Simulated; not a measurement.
Geometry relaxation of LuZnCuAs2 (part 1 of 3)

- system: LuZnCuAs2 (P3m1, 5 atoms in the cell)
- method: DFT PBEsol, scalar-relativistic, plane waves, PAW, no spin polarisation

The structure derives from a Materials Project entry. Figures and captions count atoms from 1; the log counts them from 0 in places.

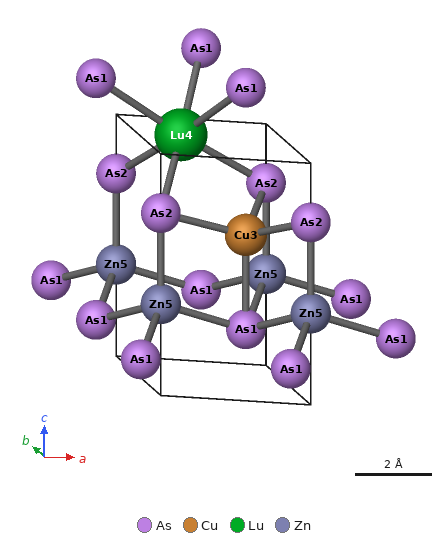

Fig. 1: The structure as given in the input (ball-and-stick view of the cell of the calculation, seen slightly off an axis; bonded neighbours outside the cell are drawn too; atoms are numbered from 1 in the order of the input). An atom can appear more than once, as a periodic image.

Input
```yaml
crystal:
  lattice:
    - [4.10184302, 0.0, 0.0]
    - [-2.05092151, 3.55230025, 0.0]
    - [0.0, 0.0, 6.68225771]
  atoms:
    - { symbol: As, position: [0.6666666667, 0.3333333333, 0.24571] }
    - { symbol: As, position: [0.0, 0.0, 0.755413] }
    - { symbol: Cu, position: [0.6666666667, 0.3333333333, 0.636528] }
    - { symbol: Lu, position: [0.3333333333, 0.6666666667, 0.983225] }
    - { symbol: Zn, position: [0.0, 0.0, 0.379124] }
basis:
  ecutwfc: 420
kpoints:
  mp_grid: { grid: [9, 9, 6] }
hamiltonian:
  xc: pbesol
scf:
  occupations: { method: gaussian, width: 0.05 }
output:
  forces: true
  stress: true
  eigenvalues: true
relax:
  adjacent_minimum: "off"
  f_tol: 0.005
  max_steps: 80
  cell: { stress_tol: 0.05 }
```

Hardware: 8 threads of AMD EPYC (Zen 3), 32 GiB of memory available, shared host.

Launched with:
```bash
dft run input.yaml --threads 8 --pin off --max-ram 14336MiB --backend cpu --events-out ev --progress --plain --runs-dir out
```

What the program printed
```
Engine: dft, x86_64-unknown-linux-gnu
Pseudopotentials: kind: paw
Pseudopotential: As, paw, valence charge 15, recommended cutoff 420 eV (normal), As.paw
Pseudopotential: Cu, paw, valence charge 19, recommended cutoff 420 eV (normal), Cu.paw
Pseudopotential: Lu, paw, valence charge 25, recommended cutoff 420 eV (normal), Lu.paw
Pseudopotential: Zn, paw, valence charge 12, recommended cutoff 420 eV (normal), Zn.paw
Functional definition: PBEsol
  exchange = pbesol_x
  correlation = pbesol_c
Crystal: 5 atoms, lattice volume = 97.367 Å³
Basis set: ecut = 420 eV, 1895 PW (Γ), exchange–correlation on 60×60×90 points (8 copies of the dense FFT grid, shifted against one another)
Bands: 52, of which v1, the nominal top of the filled ones, is band 43 counted from 1 (42 counted from 0)
Symmetry: 6 space group operations
Space group: P3m1 (ITA 156), of the structure as read, at distance tolerance 4.6e-5 Å
k-points: 62 of 486 (time reversal used)
Non-local potential: As, projectors of the file, l = 0: 2, l = 1: 2, l = 2: 3, l = 3: 1
Non-local potential: Cu, projectors of the file, l = 0: 3, l = 1: 2, l = 2: 3, l = 3: 1
Non-local potential: Lu, projectors of the file, l = 0: 3, l = 1: 2, l = 2: 2, l = 3: 3
Non-local potential: Zn, projectors of the file, l = 0: 2, l = 1: 2, l = 2: 3, l = 3: 1
PAW form: soft (Blöchl's): semilocal exchange-correlation on the pseudo side does not see the compensation charge
PAW frozen core: As, regenerated for the run's functional, and the local potential with it (the file was generated under x = pbe(κ = 0.804, μ = 0.2195149727645171), c = pbe(β = 0.06672455060314922))
PAW frozen core: Cu, regenerated for the run's functional, and the local potential with it (the file was generated under x = pbe(κ = 0.804, μ = 0.2195149727645171), c = pbe(β = 0.06672455060314922))
PAW frozen core: Lu, regenerated for the run's functional, and the local potential with it (the file was generated under x = pbe(κ = 0.804, μ = 0.2195149727645171), c = pbe(β = 0.06672455060314922))
PAW frozen core: Zn, regenerated for the run's functional, and the local potential with it (the file was generated under x = pbe(κ = 0.804, μ = 0.2195149727645171), c = pbe(β = 0.06672455060314922))
PAW one-centre angular grid: As, 590 points (default); XC on 64 Gauss nodes
PAW one-centre angular grid: Cu, 590 points (default); XC on 64 Gauss nodes
PAW one-centre angular grid: Lu, 590 points (default); XC on 64 Gauss nodes
PAW one-centre angular grid: Zn, 590 points (default); XC on 64 Gauss nodes
Initial density: superposition of atomic densities (neutral atoms: chi_scale 0, normalization atom), corrected by the library's trained network
Initial wavefunctions: pseudopotential atomic-orbital guess
Functional: x = pbesol(κ = 0.804, μ = 0.12345679012345678), c = pbesol(β = 0.046)
SCF iter   1: F=—  HF=-34110.210226 eV  |F-HF|=—  |Δ(HF+E_count)|=         —  Δρ=6.77e-3  dr2=2.91e-2  ethr=1.77e-3  ⟨swp⟩=6.3  Hψ=14044  notcnv=0  defer=25
preconditioner: auto → Resta (q_TF=auto, 2.672 Å⁻¹)  ε∞=7.3  [insulator: Δε(μ)=0.165 eV  Ē_g=11.210 eV  σ=0.050 eV  W_gap=0.75  n_scr=34 (ndim 8)  ℏωp=28.2 eV  f_vac=0.036  D(μ)=0.34/eV (n_scr^D=0)  ε∞_Penn≈7.3]
SCF iter   2: F=—  HF=-34110.207517 eV  |F-HF|=—  |Δ(HF+E_count)|=   2.71e-3  Δρ=6.28e-3  dr2=3.03e-2  ethr=3.39e-5  ⟨swp⟩=3.0  Hψ=9726  notcnv=0  defer=146
SCF iter   3: F=—  HF=-34110.201703 eV  |F-HF|=—  |Δ(HF+E_count)|=   5.81e-3  Δρ=1.87e-3  dr2=2.78e-3  ethr=3.39e-5  ⟨swp⟩=2.0  Hψ=6101  notcnv=0  defer=146
SCF iter   4: F=—  HF=-34110.201232 eV  |F-HF|=—  |Δ(HF+E_count)|=   4.71e-4  Δρ=6.73e-4  dr2=5.34e-4  ethr=3.23e-6  ⟨swp⟩=2.2  Hψ=5209  notcnv=0  defer=146
SCF iter   5: F=—  HF=-34110.201102 eV  |F-HF|=—  |Δ(HF+E_count)|=   1.30e-4  Δρ=2.37e-4  dr2=5.78e-5  ethr=6.21e-7  ⟨swp⟩=2.0  Hψ=5605  notcnv=0  defer=146
SCF iter   6: F=—  HF=-34110.201130 eV  |F-HF|=—  |Δ(HF+E_count)|=   2.83e-5  Δρ=1.28e-4  dr2=1.94e-5  ethr=6.73e-8  ⟨swp⟩=2.1  Hψ=5173  notcnv=0  defer=146
SCF iter   7: F=—  HF=-34110.201140 eV  |F-HF|=—  |Δ(HF+E_count)|=   9.25e-6  Δρ=5.95e-5  dr2=3.32e-6  ethr=2.25e-8  ⟨swp⟩=2.6  Hψ=5729  notcnv=0  defer=146
SCF iter   8: F=—  HF=-34110.201137 eV  |F-HF|=—  |Δ(HF+E_count)|=   2.40e-6  Δρ=3.01e-5  dr2=1.27e-6  ethr=3.86e-9  ⟨swp⟩=3.0  Hψ=6511  notcnv=0  defer=146
SCF iter   9: F=—  HF=-34110.201138 eV  |F-HF|=—  |Δ(HF+E_count)|=   5.15e-7  Δρ=1.80e-5  dr2=3.35e-7  ethr=1.48e-9  ⟨swp⟩=2.0  Hψ=5413  notcnv=0  defer=146
SCF iter  10: F=-34110.201138 eV  HF=-34110.201138 eV  |F-HF|=2.40e-10  |Δ(HF+E_count)|=   7.29e-8  Δρ=3.69e-6  dr2=1.30e-8  ethr=1.16e-10  ⟨swp⟩=11.8  Hψ=20007  notcnv=0
SCF 1 converged in 10 iterations: F = -34110.201138 eV  dr2 = 1.30e-8
  greatest PAW one-centre occupation: 1.000 electrons in one spin orbital (limit 2), on the Cu atom at site 2 (counted from 0), in its partial waves of l = 0
relax step   1: F+E_penalty+E_count = -34110.20113774 eV  Δ(F+E_penalty+E_count) = +0.000e0 eV  max|allowed force component| = 1.569e-1 eV/Å  Δτ_max = 0.0000 Å  P = -4.835 GPa  Ω = 97.367 Å³  (10 SCF iters, dr2 threshold 1.00e-7 eV, accepted)
Crystal: 5 atoms, lattice volume = 89.553 Å³
Basis set: ecut = 420 eV, 1785 PW (Γ), exchange–correlation on 60×60×90 points (8 copies of the dense FFT grid, shifted against one another)
Initial density: handed on by an earlier stage of this run
Initial wavefunctions: those handed on with the density
iter 1 solved again at ethr=8.19e-4 eV; its pass at ethr=3.10e-3 eV (dr2=7.04e-1 eV) is discarded
SCF iter   1: F=—  HF=-34110.349204 eV  |F-HF|=—  |Δ(HF+E_count)|=         —  Δρ=2.33e-2  dr2=7.05e-1  ethr=8.19e-4  ⟨swp⟩=2.2  Hψ=19772  notcnv=0
preconditioner: auto → Resta (q_TF=auto, 2.710 Å⁻¹)  ε∞=7.5  [insulator: Δε(μ)=0.081 eV  Ē_g=11.483 eV  σ=0.050 eV  W_gap=0.70  n_scr=34 (ndim 8)  ℏωp=29.4 eV  f_vac=0.028  D(μ)=0.45/eV (n_scr^D=0)  ε∞_Penn≈7.5]
SCF iter   2: F=—  HF=-34110.321409 eV  |F-HF|=—  |Δ(HF+E_count)|=   2.78e-2  Δρ=2.44e-2  dr2=2.97e-1  ethr=8.19e-4  ⟨swp⟩=4.1  Hψ=7358  notcnv=0
SCF iter   3: F=—  HF=-34110.245008 eV  |F-HF|=—  |Δ(HF+E_count)|=   7.64e-2  Δρ=3.42e-3  dr2=3.59e-2  ethr=3.45e-4  ⟨swp⟩=2.6  Hψ=6544  notcnv=0  defer=151
SCF iter   4: F=—  HF=-34110.237322 eV  |F-HF|=—  |Δ(HF+E_count)|=   7.69e-3  Δρ=1.47e-3  dr2=2.69e-3  ethr=4.18e-5  ⟨swp⟩=3.1  Hψ=6775  notcnv=0  defer=151
SCF iter   5: F=—  HF=-34110.237486 eV  |F-HF|=—  |Δ(HF+E_count)|=   1.64e-4  Δρ=1.58e-3  dr2=1.43e-3  ethr=3.13e-6  ⟨swp⟩=3.5  Hψ=7623  notcnv=0  defer=151
SCF iter   6: F=—  HF=-34110.237239 eV  |F-HF|=—  |Δ(HF+E_count)|=   2.47e-4  Δρ=6.60e-4  dr2=3.37e-4  ethr=1.66e-6  ⟨swp⟩=2.1  Hψ=5031  notcnv=0  defer=150
SCF iter   7: F=—  HF=-34110.237187 eV  |F-HF|=—  |Δ(HF+E_count)|=   5.16e-5  Δρ=2.43e-4  dr2=3.94e-5  ethr=3.92e-7  ⟨swp⟩=2.1  Hψ=5188  notcnv=0  defer=150
SCF iter   8: F=—  HF=-34110.237196 eV  |F-HF|=—  |Δ(HF+E_count)|=   8.66e-6  Δρ=2.73e-4  dr2=4.96e-5  ethr=4.58e-8  ⟨swp⟩=3.3  Hψ=7749  notcnv=0  defer=150
SCF iter   9: F=—  HF=-34110.237193 eV  |F-HF|=—  |Δ(HF+E_count)|=   2.88e-6  Δρ=3.74e-5  dr2=2.21e-6  ethr=4.58e-8  ⟨swp⟩=2.2  Hψ=4434  notcnv=0  defer=150
SCF iter  10: F=-34110.237193 eV  HF=-34110.237193 eV  |F-HF|=5.56e-8  |Δ(HF+E_count)|=   7.27e-7  Δρ=1.73e-5  dr2=2.32e-7  ethr=5.81e-10  ⟨swp⟩=13.8  Hψ=22369  notcnv=0
SCF 2 converged in 10 iterations: F = -34110.237193 eV  dr2 = 2.32e-7
relax step   2: F+E_penalty+E_count = -34110.23719340 eV  Δ(F+E_penalty+E_count) = -3.606e-2 eV  max|allowed force component| = 6.689e-1 eV/Å  Δτ_max = 0.0635 Å  P = +2.169 GPa  Ω = 89.553 Å³  energy of the carried Pulay correction = +2.940e-3 eV  (10 SCF iters, dr2 threshold 5.00e-7 eV, accepted)
Crystal: 5 atoms, lattice volume = 91.834 Å³
Basis set: ecut = 420 eV, 1787 PW (Γ), exchange–correlation on 60×60×90 points (8 copies of the dense FFT grid, shifted against one another)
iter 1 solved again at ethr=8.54e-5 eV; its pass at ethr=3.10e-3 eV (dr2=7.35e-2 eV) is discarded
SCF iter   1: F=—  HF=-34110.306945 eV  |F-HF|=—  |Δ(HF+E_count)|=         —  Δρ=7.00e-3  dr2=7.36e-2  ethr=8.54e-5  ⟨swp⟩=2.6  Hψ=18962  notcnv=0
preconditioner: auto → Resta (q_TF=auto, 2.699 Å⁻¹)  ε∞=7.4  [insulator: Δε(μ)=0.211 eV  Ē_g=11.505 eV  σ=0.050 eV  W_gap=0.75  n_scr=34 (ndim 8)  ℏωp=29.0 eV  f_vac=0.030  D(μ)=0.36/eV (n_scr^D=0)  ε∞_Penn≈7.4]
SCF iter   2: F=—  HF=-34110.296586 eV  |F-HF|=—  |Δ(HF+E_count)|=   1.04e-2  Δρ=6.03e-3  dr2=2.16e-2  ethr=8.54e-5  ⟨swp⟩=3.4  Hψ=4895  notcnv=0
SCF iter   3: F=—  HF=-34110.292912 eV  |F-HF|=—  |Δ(HF+E_count)|=   3.67e-3  Δρ=3.49e-3  dr2=1.32e-2  ethr=2.51e-5  ⟨swp⟩=2.3  Hψ=4717  notcnv=0  defer=145
SCF iter   4: F=—  HF=-34110.290227 eV  |F-HF|=—  |Δ(HF+E_count)|=   2.69e-3  Δρ=6.50e-4  dr2=3.78e-4  ethr=1.53e-5  ⟨swp⟩=2.9  Hψ=4262  notcnv=0  defer=145
SCF iter   5: F=—  HF=-34110.290432 eV  |F-HF|=—  |Δ(HF+E_count)|=   2.05e-4  Δρ=4.99e-4  dr2=1.60e-4  ethr=4.40e-7  ⟨swp⟩=2.9  Hψ=6144  notcnv=0  defer=145
SCF iter   6: F=—  HF=-34110.290397 eV  |F-HF|=—  |Δ(HF+E_count)|=   3.52e-5  Δρ=1.28e-4  dr2=1.64e-5  ethr=1.86e-7  ⟨swp⟩=3.0  Hψ=6742  notcnv=0  defer=145
SCF iter   7: F=—  HF=-34110.290386 eV  |F-HF|=—  |Δ(HF+E_count)|=   1.07e-5  Δρ=1.09e-4  dr2=8.87e-6  ethr=1.91e-8  ⟨swp⟩=3.0  Hψ=7285  notcnv=0  defer=145
SCF iter   8: F=—  HF=-34110.290386 eV  |F-HF|=—  |Δ(HF+E_count)|=   7.95e-7  Δρ=4.30e-5  dr2=1.60e-6  ethr=1.03e-8  ⟨swp⟩=2.0  Hψ=5487  notcnv=0  defer=145
SCF iter   9: F=-34110.290385 eV  HF=-34110.290385 eV  |F-HF|=1.89e-7  |Δ(HF+E_count)|=   1.19e-7  Δρ=1.49e-5  dr2=2.50e-7  ethr=5.81e-10  ⟨swp⟩=12.1  Hψ=20807  notcnv=0
SCF 3 converged in 9 iterations: F = -34110.290385 eV  dr2 = 2.50e-7
relax step   3: F+E_penalty+E_count = -34110.29038521 eV  Δ(F+E_penalty+E_count) = -5.319e-2 eV  max|allowed force component| = 8.447e-2 eV/Å  Δτ_max = 0.0708 Å  P = +0.005 GPa  Ω = 91.834 Å³  energy of the carried Pulay correction = +2.057e-3 eV  (9 SCF iters, dr2 threshold 5.00e-7 eV, accepted)
Crystal: 5 atoms, lattice volume = 91.914 Å³
iter 1 solved again at ethr=1.42e-6 eV; its pass at ethr=3.10e-3 eV (dr2=1.22e-3 eV) is discarded
SCF iter   1: F=—  HF=-34110.293547 eV  |F-HF|=—  |Δ(HF+E_count)|=         —  Δρ=1.48e-3  dr2=1.25e-3  ethr=1.42e-6  ⟨swp⟩=2.7  Hψ=18079  notcnv=0
preconditioner: auto → Resta (q_TF=auto, 2.698 Å⁻¹)  ε∞=7.4  [insulator: Δε(μ)=0.153 eV  Ē_g=11.476 eV  σ=0.050 eV  W_gap=0.75  n_scr=34 (ndim 8)  ℏωp=29.0 eV  f_vac=0.031  D(μ)=0.35/eV (n_scr^D=0)  ε∞_Penn≈7.4]
SCF iter   2: F=—  HF=-34110.293170 eV  |F-HF|=—  |Δ(HF+E_count)|=   3.77e-4  Δρ=8.30e-4  dr2=4.35e-4  ethr=1.42e-6  ⟨swp⟩=2.0  Hψ=3647  notcnv=0
SCF iter   3: F=—  HF=-34110.293193 eV  |F-HF|=—  |Δ(HF+E_count)|=   2.24e-5  Δρ=1.14e-3  dr2=7.86e-4  ethr=5.05e-7  ⟨swp⟩=2.2  Hψ=5899  notcnv=0
SCF iter   4: F=—  HF=-34110.293039 eV  |F-HF|=—  |Δ(HF+E_count)|=   1.54e-4  Δρ=1.91e-4  dr2=2.52e-5  ethr=5.05e-7  ⟨swp⟩=2.8  Hψ=5963  notcnv=0
SCF iter   5: F=—  HF=-34110.293036 eV  |F-HF|=—  |Δ(HF+E_count)|=   2.87e-6  Δρ=8.97e-5  dr2=4.64e-6  ethr=2.94e-8  ⟨swp⟩=2.7  Hψ=6088  notcnv=0
SCF iter   6: F=—  HF=-34110.293035 eV  |F-HF|=—  |Δ(HF+E_count)|=   1.33e-6  Δρ=3.27e-5  dr2=7.24e-7  ethr=5.40e-9  ⟨swp⟩=2.3  Hψ=6468  notcnv=0
SCF iter   7: F=—  HF=-34110.293035 eV  |F-HF|=—  |Δ(HF+E_count)|=   3.23e-8  Δρ=2.39e-5  dr2=3.97e-7  ethr=5.74e-10  ⟨swp⟩=8.5  Hψ=19520  notcnv=0
SCF iter   8: F=-34110.293034 eV  HF=-34110.293035 eV  |F-HF|=1.54e-7  |Δ(HF+E_count)|=   1.82e-7  Δρ=1.41e-5  dr2=1.27e-7  ethr=4.61e-10  ⟨swp⟩=5.8  Hψ=13664  notcnv=0
SCF 4 converged in 8 iterations: F = -34110.293034 eV  dr2 = 1.27e-7
relax step   4: F+E_penalty+E_count = -34110.29303448 eV  Δ(F+E_penalty+E_count) = -2.649e-3 eV  max|allowed force component| = 3.517e-2 eV/Å  Δτ_max = 0.0177 Å  P = -0.151 GPa  Ω = 91.914 Å³  energy of the carried Pulay correction = +2.026e-3 eV  (8 SCF iters, dr2 threshold 4.94e-7 eV, accepted)
Crystal: 5 atoms, lattice volume = 91.789 Å³
iter 1 solved again at ethr=3.11e-7 eV; its pass at ethr=3.10e-3 eV (dr2=2.67e-4 eV) is discarded
```

Run time: the PBEsol cell relaxation behind this (5 atoms in its input) took 44 s on 8 threads of AMD EPYC 7R43 (Zen 3). The machine was shared, so the time is rough. The program was a development build.
